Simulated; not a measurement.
The neutral germanium atom; electrons: [Ar] 3d10 4s2 4p2 (high spin). Theory: scalar-relativistic Kohn-Sham, B86b exchange with PBE correlation, spin-polarised, spherical densities, finite nucleus (computed with the in-house radial solver).

Wanted: the radial spin density.

The curve integrates to 2 unpaired electrons, held by 4p (+2). Its largest value, 0.807 electrons/bohr, lies near r = 2.2 bohr. Regions of the opposite sign hold 0.0031 electrons in all, from the polarisation of filled shells.

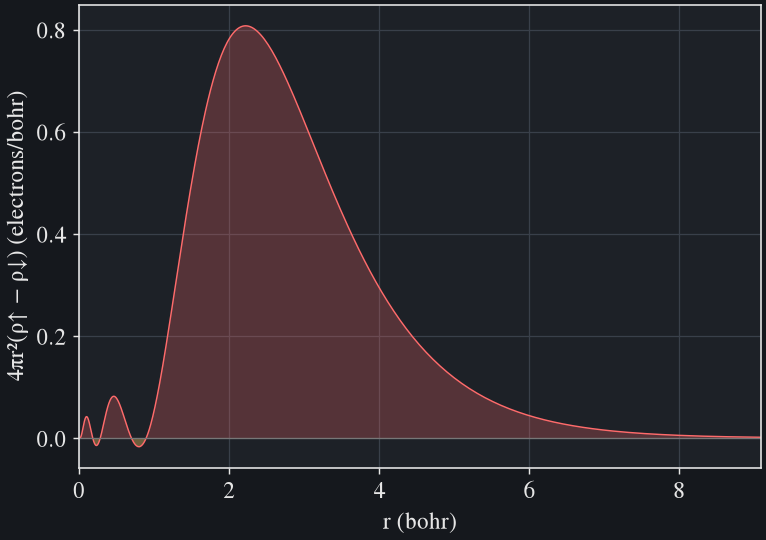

The run behind this took 0.15 s on one thread (processor not recorded).
